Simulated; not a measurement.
# ZrHCl: one candidate of a structure search, part 2 of 2

Aim: relax a trial structure of ZrHCl and see where it ends.

DFT PBE, scalar-relativistic, plane waves, PAW. Earlier steps stand in the parts before.

## Step 4: Spin check on a coarse mesh

The input, input.yaml:

```yaml
crystal:
  lattice:
    - [2.2019490098, 1.2712958536, 2.7241923869]
    - [-2.2019490098, 1.2712958536, 2.7241923869]
    - [0.0, -2.5425917071, 2.7241923869]
  atoms:
    - { symbol: Zr, position: [0.9689146764, 0.9689146764, 0.9689146764], spin: 1.0 }
    - { symbol: H, position: [0.2240693112, 0.2240693112, 0.2240693112] }
    - { symbol: Cl, position: [0.6560159924, 0.6560159924, 0.6560159924] }
basis:
  ecutwfc: 420
kpoints:
  mp_grid: { grid: [6, 6, 6] }
hamiltonian:
  xc: pbe
scf:
  occupations: { method: gaussian, width: 0.1 }
  lower_state_search: "off"
output:
  forces: true
  stress: true
  eigenvalues: true
  populations: true
magnetization:
  spin_polarized: true
```

The run is started by

```sh
dft run input.yaml --threads 1 --pin off --max-ram 2560MiB --backend cpu --events-out ev --progress --plain --runs-dir out
```

What it wrote, cut to the lines that bear on the results:

```text
[...]
SCF converged after 14 iterations
Magnetization: -0.0000 μB (10.0000 up, 10.0000 down)
Absolute magnetization: 0.0000 μB (∫|ρ↑−ρ↓|, with the PAW one-centre terms)
Spin contamination: 0.0000 ħ² per cell (⟨S²⟩ above its minimum at these occupations)
[...]
  P = ⅓ Tr σ = -0.0513 GPa (-0.513 kbar)
--- Band table (eV; the first three rows and the last of 64) ---
  k-point 0 ↑: bands = ["-38.5574", "-16.6849", "-16.6849", "-16.3654", "-7.4101", "4.0756", "4.0756", "5.1986", "6.4541", "11.1678", "11.1678", "12.8949", "14.3739", "14.3739", "16.7353"]
[...]
--- Löwdin populations: 3 sites ---
  site symbol       q [e]    m [muB]
     0     Zr     11.5997    -0.0000
     1      H      1.2880     0.0000
     2     Cl      6.9634     0.0000
  spilling = 0.007445 (of n_electrons = 20.000000)
```

Wall time 5.8 s (1 thread of Intel Xeon Platinum 8488C (Sapphire Rapids), shared host); peak memory 0.4 GiB.

Per atom:

```
atom  Löwdin electrons
 Zr1             11.60
  H2              1.29
 Cl3              6.96
```

The same cell is solved with trial moments on Zr. The largest site moment that stays is 0.00 μB and the cell's total 0.00 μB. The workflow keeps spin only above 0.25 μB on a site, so the next run goes without spin.

## Step 5: Full relaxation

The end of the coarse run is made exact in the group found at a tolerance of 0.06 Å and reduced to its primitive cell.

The input, input.yaml:

```yaml
crystal:
  lattice:
    - [2.2019490098, 1.2712958536, 2.7241923869]
    - [-2.2019490098, 1.2712958536, 2.7241923869]
    - [0.0, -2.5425917071, 2.7241923869]
  atoms:
    - { symbol: Zr, position: [0.9689146764, 0.9689146764, 0.9689146764] }
    - { symbol: H, position: [0.2240693112, 0.2240693112, 0.2240693112] }
    - { symbol: Cl, position: [0.6560159924, 0.6560159924, 0.6560159924] }
basis:
  ecutwfc: 420
kpoints:
  mp_grid: { grid: [12, 12, 12] }
hamiltonian:
  xc: pbe
scf:
  occupations: { method: gaussian, width: 0.1 }
output:
  forces: true
  stress: true
  eigenvalues: true
  write_density: true
  write_potential: true
  elf: true
  volumetric_format: npy
relax:
  adjacent_minimum: "off"
  f_tol: 0.01
  max_steps: 80
  cell: { stress_tol: 0.05 }
```

The run is started by

```sh
dft run input.yaml --threads 1 --pin off --max-ram 2560MiB --backend cpu --events-out ev --progress --plain --runs-dir out
```

What it wrote:

```text
Warning: RAYON_NUM_THREADS=1 ignored (pool sized by the plan → 1); use --threads N
Engine: dft, x86_64-unknown-linux-gnu
Pseudopotentials: kind: paw
Pseudopotential: Zr, paw, valence charge 12, recommended cutoff 420 eV (normal), Zr.paw
Pseudopotential: H, paw, valence charge 1, recommended cutoff 420 eV (normal), H.paw
Pseudopotential: Cl, paw, valence charge 7, recommended cutoff 420 eV (normal), Cl.paw
Functional definition: PBE
  parameter kappa = 0.804
  parameter beta = 0.06672455060314922
  exchange = pbe_x(kappa = kappa, mu = beta*pi^2/3)
  correlation = pbe_c(beta = beta)
Crystal: 3 atoms, lattice volume = 45.755 Å³
Basis set: ecut = 420 eV, 891 PW (Γ), exchange–correlation on 50×50×50 points (8 copies of the dense FFT grid, shifted against one another)
Bands: 14, of which v1, the nominal top of the filled ones, is band 10 counted from 1 (9 counted from 0)
Symmetry: 6 space group operations
Space group: R3m (ITA 160), of the structure as read, at distance tolerance 3.6e-5 Å
k-points: 189 of 1728 (time reversal used)
Non-local potential: Zr, projectors of the file, l = 0: 3, l = 1: 2, l = 2: 2, l = 3: 2
Non-local potential: H, projectors of the file, l = 0: 2, l = 1: 1
Non-local potential: Cl, projectors of the file, l = 0: 2, l = 1: 2, l = 2: 2
PAW form: soft (Blöchl's): semilocal exchange-correlation on the pseudo side does not see the compensation charge
PAW one-centre angular grid: Zr, 590 points (default); XC on 64 Gauss nodes
PAW one-centre angular grid: H, 110 points (default); XC on 64 Gauss nodes
PAW one-centre angular grid: Cl, 110 points (default); XC on 64 Gauss nodes
Initial density: superposition of atomic densities (neutral atoms: chi_scale 0, normalization atom), corrected by the library's trained network
Initial wavefunctions: pseudopotential atomic-orbital guess
Functional: x = pbe(κ = 0.804, μ = 0.2195149727645171), c = pbe(β = 0.06672455060314922)
SCF iter   1: F=—  HF=-5280.435704 eV  |F-HF|=—  |Δ(HF+E_count)|=         —  Δρ=7.82e-3  dr2=2.63e-2  ethr=1.77e-3  ⟨swp⟩=5.7  Hψ=14295  notcnv=0
preconditioner: auto → Kerker (q_TF=auto, 2.377 Å⁻¹)  [metal: Δε(μ)=0.006 eV  Ē_g=9.371 eV  σ=0.100 eV  W_gap=0.03  n_scr=14 (ndim 8)  ℏωp=19.0 eV  f_vac=0.000  D(μ)=1.21/eV (n_scr^D=6)]
SCF iter   2: F=—  HF=-5280.430652 eV  |F-HF|=—  |Δ(HF+E_count)|=   5.05e-3  Δρ=4.46e-3  dr2=8.69e-3  ethr=1.32e-4  ⟨swp⟩=1.2  Hψ=4209  notcnv=0
SCF iter   3: F=—  HF=-5280.429696 eV  |F-HF|=—  |Δ(HF+E_count)|=   9.56e-4  Δρ=9.45e-4  dr2=4.80e-4  ethr=4.34e-5  ⟨swp⟩=2.9  Hψ=4002  notcnv=0
SCF iter   4: F=—  HF=-5280.429721 eV  |F-HF|=—  |Δ(HF+E_count)|=   2.49e-5  Δρ=2.48e-4  dr2=2.60e-5  ethr=2.40e-6  ⟨swp⟩=2.8  Hψ=3798  notcnv=0
SCF iter   5: F=—  HF=-5280.429733 eV  |F-HF|=—  |Δ(HF+E_count)|=   1.20e-5  Δρ=4.80e-5  dr2=8.66e-7  ethr=1.30e-7  ⟨swp⟩=2.9  Hψ=4324  notcnv=0
SCF iter   6: F=-5280.429734 eV  HF=-5280.429734 eV  |F-HF|=2.80e-8  |Δ(HF+E_count)|=   7.11e-7  Δρ=9.46e-6  dr2=4.31e-8  ethr=5.00e-10  ⟨swp⟩=9.2  Hψ=19017  notcnv=0
SCF 1 converged in 6 iterations: F = -5280.429734 eV  dr2 = 4.31e-8
relax step   1: F+E_penalty+E_count = -5280.42973408 eV  Δ(F+E_penalty+E_count) = +0.000e0 eV  max|allowed force component| = 4.122e-2 eV/Å  Δτ_max = 0.0000 Å  P = -0.003 GPa  Ω = 45.755 Å³  (6 SCF iters, dr2 threshold 1.00e-7 eV, accepted)
Crystal: 3 atoms, lattice volume = 45.982 Å³
Basis set: ecut = 420 eV, 909 PW (Γ), exchange–correlation on 50×50×50 points (8 copies of the dense FFT grid, shifted against one another)
Initial density: handed on by an earlier stage of this run
Initial wavefunctions: those handed on with the density
iter 1 solved again at ethr=8.10e-6 eV; its pass at ethr=3.10e-3 eV (dr2=1.62e-3 eV) is discarded
SCF iter   1: F=—  HF=-5280.430732 eV  |F-HF|=—  |Δ(HF+E_count)|=         —  Δρ=2.04e-3  dr2=1.61e-3  ethr=8.10e-6  ⟨swp⟩=2.8  Hψ=16307  notcnv=0
preconditioner: auto → Kerker (q_TF=auto, 2.375 Å⁻¹)  [metal: Δε(μ)=0.021 eV  Ē_g=9.297 eV  σ=0.100 eV  W_gap=0.12  n_scr=14 (ndim 8)  ℏωp=19.0 eV  f_vac=0.000  D(μ)=1.20/eV (n_scr^D=6)]
SCF iter   2: F=—  HF=-5280.430456 eV  |F-HF|=—  |Δ(HF+E_count)|=   2.76e-4  Δρ=1.17e-3  dr2=5.34e-4  ethr=8.05e-6  ⟨swp⟩=1.0  Hψ=2646  notcnv=0
SCF iter   3: F=—  HF=-5280.430314 eV  |F-HF|=—  |Δ(HF+E_count)|=   1.42e-4  Δρ=1.81e-4  dr2=2.15e-5  ethr=2.67e-6  ⟨swp⟩=2.3  Hψ=3647  notcnv=0
SCF iter   4: F=—  HF=-5280.430313 eV  |F-HF|=—  |Δ(HF+E_count)|=   9.35e-7  Δρ=5.93e-5  dr2=1.04e-6  ethr=1.07e-7  ⟨swp⟩=2.0  Hψ=3442  notcnv=0
SCF iter   5: F=-5280.430314 eV  HF=-5280.430314 eV  |F-HF|=1.79e-8  |Δ(HF+E_count)|=   8.16e-7  Δρ=8.72e-6  dr2=3.65e-8  ethr=5.31e-10  ⟨swp⟩=9.0  Hψ=18636  notcnv=0
SCF 2 converged in 5 iterations: F = -5280.430314 eV  dr2 = 3.65e-8
relax step   2: F+E_penalty+E_count = -5280.43031372 eV  Δ(F+E_penalty+E_count) = -5.796e-4 eV  max|allowed force component| = 4.108e-2 eV/Å  Δτ_max = 0.0254 Å  P = +0.028 GPa  Ω = 45.982 Å³  energy of the carried Pulay correction = -7.329e-5 eV  (5 SCF iters, dr2 threshold 1.06e-7 eV, accepted)
Crystal: 3 atoms, lattice volume = 46.047 Å³
iter 1 solved again at ethr=7.57e-7 eV; its pass at ethr=3.10e-3 eV (dr2=1.51e-4 eV) is discarded
SCF iter   1: F=—  HF=-5280.430779 eV  |F-HF|=—  |Δ(HF+E_count)|=         —  Δρ=6.06e-4  dr2=1.89e-4  ethr=7.57e-7  ⟨swp⟩=2.0  Hψ=16294  notcnv=0
preconditioner: auto → Kerker (q_TF=auto, 2.374 Å⁻¹)  [metal: Δε(μ)=0.026 eV  Ē_g=9.299 eV  σ=0.100 eV  W_gap=0.15  n_scr=14 (ndim 8)  ℏωp=19.0 eV  f_vac=0.000  D(μ)=1.18/eV (n_scr^D=6)]
SCF iter   2: F=—  HF=-5280.430738 eV  |F-HF|=—  |Δ(HF+E_count)|=   4.07e-5  Δρ=3.29e-4  dr2=6.17e-5  ethr=7.57e-7  ⟨swp⟩=1.9  Hψ=2942  notcnv=0
SCF iter   3: F=—  HF=-5280.430719 eV  |F-HF|=—  |Δ(HF+E_count)|=   1.92e-5  Δρ=6.15e-5  dr2=2.81e-6  ethr=3.09e-7  ⟨swp⟩=2.7  Hψ=3618  notcnv=0
SCF iter   4: F=-5280.430719 eV  HF=-5280.430719 eV  |F-HF|=5.30e-8  |Δ(HF+E_count)|=   1.23e-7  Δρ=2.03e-5  dr2=2.12e-7  ethr=1.50e-9  ⟨swp⟩=6.7  Hψ=16672  notcnv=0
SCF 3 converged in 4 iterations: F = -5280.430719 eV  dr2 = 2.12e-7
relax step   3: F+E_penalty+E_count = -5280.43071908 eV  Δ(F+E_penalty+E_count) = -4.054e-4 eV  max|allowed force component| = 1.660e-2 eV/Å  Δτ_max = 0.0040 Å  P = -0.065 GPa  Ω = 46.047 Å³  energy of the carried Pulay correction = -9.437e-5 eV  (4 SCF iters, dr2 threshold 3.00e-7 eV, accepted)
Crystal: 3 atoms, lattice volume = 46.064 Å³
Basis set: ecut = 420 eV, 897 PW (Γ), exchange–correlation on 50×50×50 points (8 copies of the dense FFT grid, shifted against one another)
iter 1 solved again at ethr=1.89e-6 eV; its pass at ethr=3.10e-3 eV (dr2=3.77e-4 eV) is discarded
SCF iter   1: F=—  HF=-5280.431059 eV  |F-HF|=—  |Δ(HF+E_count)|=         —  Δρ=1.10e-3  dr2=4.82e-4  ethr=1.89e-6  ⟨swp⟩=2.0  Hψ=16507  notcnv=0
preconditioner: auto → Kerker (q_TF=auto, 2.374 Å⁻¹)  [metal: Δε(μ)=0.009 eV  Ē_g=9.310 eV  σ=0.100 eV  W_gap=0.05  n_scr=14 (ndim 8)  ℏωp=19.0 eV  f_vac=0.000  D(μ)=1.15/eV (n_scr^D=6)]
SCF iter   2: F=—  HF=-5280.430962 eV  |F-HF|=—  |Δ(HF+E_count)|=   9.61e-5  Δρ=6.06e-4  dr2=1.56e-4  ethr=1.89e-6  ⟨swp⟩=2.1  Hψ=3385  notcnv=0
SCF iter   3: F=—  HF=-5280.430926 eV  |F-HF|=—  |Δ(HF+E_count)|=   3.66e-5  Δρ=9.94e-5  dr2=4.91e-6  ethr=7.82e-7  ⟨swp⟩=2.0  Hψ=3430  notcnv=0
SCF iter   4: F=—  HF=-5280.430927 eV  |F-HF|=—  |Δ(HF+E_count)|=   9.18e-7  Δρ=2.25e-5  dr2=2.58e-7  ethr=2.45e-8  ⟨swp⟩=2.7  Hψ=3792  notcnv=0
SCF iter   5: F=-5280.430927 eV  HF=-5280.430927 eV  |F-HF|=6.66e-9  |Δ(HF+E_count)|=   1.29e-7  Δρ=5.64e-6  dr2=2.31e-8  ethr=3.82e-10  ⟨swp⟩=7.8  Hψ=14575  notcnv=0
SCF 4 converged in 5 iterations: F = -5280.430927 eV  dr2 = 2.31e-8
relax step   4: F+E_penalty+E_count = -5280.43092694 eV  Δ(F+E_penalty+E_count) = -2.079e-4 eV  max|allowed force component| = 5.197e-3 eV/Å  Δτ_max = 0.0110 Å  P = +0.065 GPa  Ω = 46.064 Å³  energy of the carried Pulay correction = -9.983e-5 eV  (5 SCF iters, dr2 threshold 7.64e-8 eV, accepted)
Crystal: 3 atoms, lattice volume = 46.118 Å³
iter 1 solved again at ethr=3.55e-8 eV; its pass at ethr=3.10e-3 eV (dr2=7.09e-6 eV) is discarded
SCF iter   1: F=—  HF=-5280.430919 eV  |F-HF|=—  |Δ(HF+E_count)|=         —  Δρ=1.17e-4  dr2=7.35e-6  ethr=3.55e-8  ⟨swp⟩=3.0  Hψ=16131  notcnv=0
preconditioner: auto → Kerker (q_TF=auto, 2.374 Å⁻¹)  [metal: Δε(μ)=0.008 eV  Ē_g=9.306 eV  σ=0.100 eV  W_gap=0.04  n_scr=14 (ndim 8)  ℏωp=18.9 eV  f_vac=0.000  D(μ)=1.15/eV (n_scr^D=6)]
SCF iter   2: F=—  HF=-5280.430917 eV  |F-HF|=—  |Δ(HF+E_count)|=   1.41e-6  Δρ=6.57e-5  dr2=2.37e-6  ethr=3.55e-8  ⟨swp⟩=1.1  Hψ=2737  notcnv=0
SCF iter   3: F=—  HF=-5280.430917 eV  |F-HF|=—  |Δ(HF+E_count)|=   6.45e-7  Δρ=1.37e-5  dr2=1.44e-7  ethr=1.19e-8  ⟨swp⟩=2.3  Hψ=3464  notcnv=0
SCF iter   4: F=-5280.430917 eV  HF=-5280.430917 eV  |F-HF|=4.83e-9  |Δ(HF+E_count)|=  5.17e-10  Δρ=4.43e-6  dr2=1.07e-8  ethr=5.67e-11  ⟨swp⟩=6.1  Hψ=15234  notcnv=0
SCF 5 converged in 4 iterations: F = -5280.430917 eV  dr2 = 1.07e-8
relax step   5: F+E_penalty+E_count = -5280.43091672 eV  Δ(F+E_penalty+E_count) = +1.022e-5 eV  max|allowed force component| = 3.094e-3 eV/Å  Δτ_max = 0.0011 Å  P = -0.024 GPa  Ω = 46.118 Å³  energy of the carried Pulay correction = -1.172e-4 eV  (4 SCF iters, dr2 threshold 1.13e-8 eV, accepted)
Basis set: ecut = 420 eV, 897 PW (Γ), exchange–correlation on 54×54×54 points (8 copies of the dense FFT grid, shifted against one another)
Initial wavefunctions: pseudopotential atomic-orbital guess (no wavefunctions were taken with the density)
iter 1 solved again at ethr=1.29e-7 eV; its pass at ethr=3.10e-3 eV (dr2=2.58e-5 eV) is discarded
SCF iter   1: F=—  HF=-5280.431015 eV  |F-HF|=—  |Δ(HF+E_count)|=         —  Δρ=6.99e-5  dr2=7.85e-8  ethr=1.29e-7  ⟨swp⟩=3.1  Hψ=21845  notcnv=0
preconditioner: auto → Kerker (q_TF=auto, 2.374 Å⁻¹)  [metal: Δε(μ)=0.008 eV  Ē_g=9.305 eV  σ=0.100 eV  W_gap=0.04  n_scr=14 (ndim 8)  ℏωp=18.9 eV  f_vac=0.000  D(μ)=1.15/eV (n_scr^D=6)]
SCF iter   2: F=—  HF=-5280.431026 eV  |F-HF|=—  |Δ(HF+E_count)|=   1.11e-5  Δρ=3.57e-5  dr2=2.40e-8  ethr=3.93e-10  ⟨swp⟩=2.0  Hψ=4218  notcnv=0
SCF iter   3: F=—  HF=-5280.431031 eV  |F-HF|=—  |Δ(HF+E_count)|=   5.06e-6  Δρ=1.43e-6  dr2=1.15e-9  ethr=1.20e-10  ⟨swp⟩=2.0  Hψ=3548  notcnv=0
SCF iter   4: F=—  HF=-5280.431031 eV  |F-HF|=—  |Δ(HF+E_count)|=   1.98e-9  Δρ=5.80e-7  dr2=2.59e-10  ethr=5.75e-12  ⟨swp⟩=2.5  Hψ=3581  notcnv=0
SCF iter   5: F=-5280.431031 eV  HF=-5280.431031 eV  |F-HF|=6.37e-12  |Δ(HF+E_count)|=  2.62e-10  Δρ=2.43e-7  dr2=1.80e-11  ethr=1.00e-12  ⟨swp⟩=4.1  Hψ=12594  notcnv=0
SCF 6 converged in 5 iterations: F = -5280.431031 eV  dr2 = 1.80e-11
relax step   6: F+E_penalty+E_count = -5280.43103095 eV  Δ(F+E_penalty+E_count) = -1.142e-4 eV  max|allowed force component| = 3.190e-3 eV/Å  Δτ_max = 0.0000 Å  P = -0.021 GPa  Ω = 46.118 Å³  stress off target by 4.05e-2 GPa  SCF on the basis re-selected at this cell (its energy is not comparable with the rows above)  (5 SCF iters)
basis re-selected at this cell: Δ(F+E_penalty+E_count) = -1.142e-4 eV, ΔP = +0.002 GPa vs the last step (what re-selecting the basis moved, of the pressure what is left beyond the Pulay correction that the steps carried, after the strain that the cell walked since its last selection, with what the two solves' SCF thresholds leave and, on support functions, any second-order correction that the steps lacked; it is no measure of the basis error at this ecutwfc). The dense FFT grid was sized anew with the basis: this SCF ran on 27×27×27 points, the steps before it on 25×25×25, so part of this shift can come from that change (see relax.cell in the input reference). This SCF's stress stands 4.05e-2 GPa from its target on what of the cell is left free (relax.cell.stress_tol is 5.00e-2 GPa) and its largest allowed force component is 3.19e-3 eV/Å (relax.f_tol is 1.00e-2 eV/Å): within both
SCF converged after 5 iterations
Free energy (F): -5280.431031 eV
Harris-Foulkes:  -5280.431031 eV  (|F-HF|=6.37e-12)
Internal energy: -5280.425258 eV  (E = F + TS)
E sigma→0 (E₀):  -5280.428144 eV
Entropy (-TS):   -0.005773 eV (-1.924 meV/atom)
Fermi energy:    11.312835 eV
--- Per-component energies (eV) ---
  E_band       = -132.416696
  E_kinetic    = 510.084315
  E_local      = -955.031165  (includes V_loc(G=0)·N_el)
  E_nonlocal   = 110.334859
  E_hartree    = 302.755645
  E_xc         = -278.156666
  E_vxc        = -325.312509  (∫ρ·V_xc dr)
  E_paw        = -3614.027120  (= ΣΔE_a)
  E_vpaw       = -78.002619  (= ΣTr[D̂ρ^β])
  E_aug_tail   = -0.000985  (compensation charges beyond the density's cutoff)
  E_ewald      = -1356.384140
  E_smearing   = -0.005773  (= −TS)
  E_closure    = 0.000000  (closes the sum)
  Σ components = -5280.431031   (vs F -5280.431031, Δ=0.00e0)
--- Forces (eV/Å), atoms counted from 1 ---
  atom   1  Zr     0.00000000    -0.00000000    -0.00282445
  atom   2  H     -0.00000000    -0.00000000    -0.00036466
  atom   3  Cl    -0.00000000     0.00000000     0.00319007
  max |Σ_I F_I| component: 9.64e-7 eV/Å
--- Stress (GPa, compression-positive) ---
       -0.011710      -0.000000       0.000000
       -0.000000      -0.011710      -0.000000
        0.000000      -0.000000      -0.040485
  P = ⅓ Tr σ = -0.0213 GPa (-0.213 kbar)
--- Band table (eV; the first three rows and the last of 189) ---
  k-point 0: bands = ["-38.6770", "-16.8005", "-16.8005", "-16.5053", "-7.5217", "3.9335", "3.9335", "5.0119", "6.3355", "11.0970", "11.0970", "12.7828", "14.2935", "14.2935"]
  k-point 1: bands = ["-38.6764", "-16.8106", "-16.8006", "-16.5097", "-7.4921", "3.7998", "3.9722", "4.9514", "6.5895", "10.9946", "11.1165", "12.8203", "14.0748", "14.0763"]
  k-point 2: bands = ["-38.6747", "-16.8394", "-16.8010", "-16.5202", "-7.4113", "3.4987", "4.0811", "4.8721", "7.1094", "10.7385", "11.2013", "12.8702", "13.5827", "13.6774"]
  k-point 188: bands = ["-38.6552", "-16.8603", "-16.8603", "-16.7194", "-7.1349", "3.7341", "3.7341", "3.8059", "7.2990", "12.2844", "12.2844", "13.5964", "13.7379", "13.7379"]
--- Relaxed structure (5 steps of the walk, 5 accepted, 1 SCFs on fresh bases) ---
  F+E_penalty+E_count = -5280.43103095 eV   max|allowed force component| = 3.190e-3 eV/Å   (the final SCF, on the basis selected at the relaxed cell)
  cell:  # Å, volume = 46.1182 Å³
    - [2.194817614742639, 1.2671785407107032, 2.7636589215463143]
    - [-2.194817614742639, 1.2671785407107032, 2.7636589215463143]
    - [-5.4768046460264686e-34, -2.5343570813706817, 2.7636589215695726]
  atoms:
    - { symbol: Zr, position: [0.9688164463676208, 0.9688164463676208, 0.968816446367621] }
    - { symbol: H, position: [0.21974816884114234, 0.21974816884114234, 0.2197481688411424] }
    - { symbol: Cl, position: [0.660435364791237, 0.660435364791237, 0.6604353647912371] }
```

Wall time 52 s (1 thread of Intel Xeon Platinum 8488C (Sapphire Rapids), shared host); peak memory 0.52 GiB.

The steps of the relaxation:

```csv
step,energy from step 1 (eV/cell),largest force component (eV/Å),pressure (GPa),volume (Å³)
1,0.0000,0.0412,0.00,45.76
2,-0.0006,0.0411,0.03,45.98
3,-0.0010,0.0166,-0.06,46.05
4,-0.0012,0.0052,0.06,46.06
5,-0.0012,0.0031,-0.02,46.12
6,-0.0013,0.0032,-0.02,46.12
```

Step 1 is the start. Step 6 repeats the geometry before it on a plane-wave basis chosen anew for that cell, so its energy need not be comparable with the rows above.

Lengths and angles in the start's conventional setting:

|  | before | after | change |
| --- | --- | --- | --- |
| a (Å) | 4.404 | 4.390 | -0.3 % |
| b (Å) | 4.404 | 4.390 | -0.3 % |
| c (Å) | 8.173 | 8.291 | +1.4 % |
| volume (Å³/atom) | 15.25 | 15.37 | +0.8 % |
| shortest distance (Å) | 2.085 | 2.080 | -0.2 % |
| space group (0.01 Å) | R3m | R3m | same |

The run keeps the 6 symmetry operations of the start, so it could not have lowered the symmetry.

Axes a, b and c in the maps are those of this run's conventional cell (a, b, c = 4.390, 4.390, 8.291 Å).

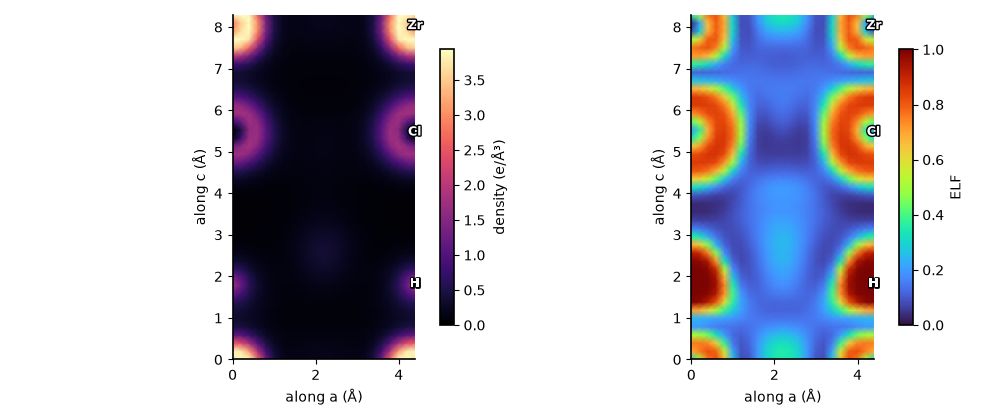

Density (left) and ELF (right) in a lattice plane of the grid's cell (edges 4.39 and 8.29 Å, at 0.000 of the third edge), which holds Zr and H and Cl. Only atoms in the plane are labelled. Both are smooth fields of the valence electrons: close to the nuclei they are not physical.

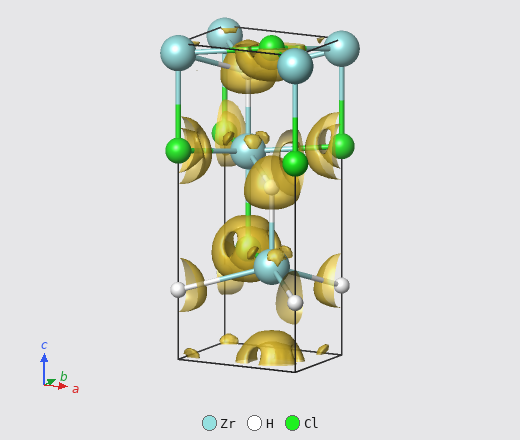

Surface of ELF = 0.83, drawn in one cell.

Maxima of ELF outside the ion cores: 1.00 at H; 0.89 in the shell around Cl, 0.8 Å from Cl.

## Step 6: A further run, with the input changed

The input, input.yaml:

```yaml
crystal:
  lattice:
    - [2.1948176147, 1.2671785407, 2.7636589215]
    - [-2.1948176147, 1.2671785407, 2.7636589215]
    - [0.0, -2.5343570814, 2.7636589216]
  atoms:
    - { symbol: Zr, position: [0.9688164464, 0.9688164464, 0.9688164464] }
    - { symbol: H, position: [0.2197481688, 0.2197481688, 0.2197481688] }
    - { symbol: Cl, position: [0.6604353648, 0.6604353648, 0.6604353648] }
basis:
  ecutwfc: 420
kpoints:
  mp_grid: { grid: [12, 12, 12] }
hamiltonian:
  xc: pbe
scf:
  max_iter: 80
output:
  forces: true
  eigenvalues: true
  stress: true
```

The run is started by

```sh
dft run input.yaml --threads 1 --pin off --max-ram 2560MiB --backend cpu --events-out ev --progress --plain --runs-dir out
```

What it wrote:

```text
Error: YAML parse error: `scf.occupations.method` is required: fixed only where the cell keeps a band gap throughout the run, explicit beside scf.occupations.values (under evaluate: without them), else a smearing such as fermi_dirac (scf.occupations.width is optional; its entry in the input reference gives the default)
```

It took 0.02 s on 1 thread of Intel Xeon Platinum 8488C (Sapphire Rapids), shared host; peak memory 0.03 GiB.

## Step 7: What went wrong

The run ended at the input check. It says: «`scf.occupations.method` is required: fixed only where the cell keeps a band gap throughout the run, explicit beside scf.occupations.values (under evaluate: without them) ...»

The suspect setting: scf.occupations.method is missing; scf.occupations.width is missing. A required setting is missing, and the program won't guess it.

Fix: set scf.occupations.method to gaussian and scf.occupations.width to 0.1.

## Step 8: Outcome

The summary covers parts 1 to 2. Changes of volume or cell count from the first structure of part 1.

```
                                                              quantity                                                                       value
                                symmetry at the end (tolerance 0.05 Å)                                                   space group R3m (No. 160)
                                                     conventional cell  a = 4.390 Å, b = 4.390 Å, c = 8.291 Å, α = 90.00°, β = 90.00°, γ = 120.00°
                                                                volume                                                               15.37 Å³/atom
energy over the elements (uncorrected; H, N, O, F and Cl as molecules)                                                               -0.43 eV/atom
                                                       gap on the mesh                                                                none (metal)
```

**Reading.** The space group R3m (No. 160) is kept, and the volume per atom shrinks by 15.8 % from the first guess. A negative formation energy is needed for stability but isn't enough; other structures and compounds were not set against it here. No finished test with a distortion of lower symmetry is shown, so the end may be a saddle point. Other magnetic orders were not searched.
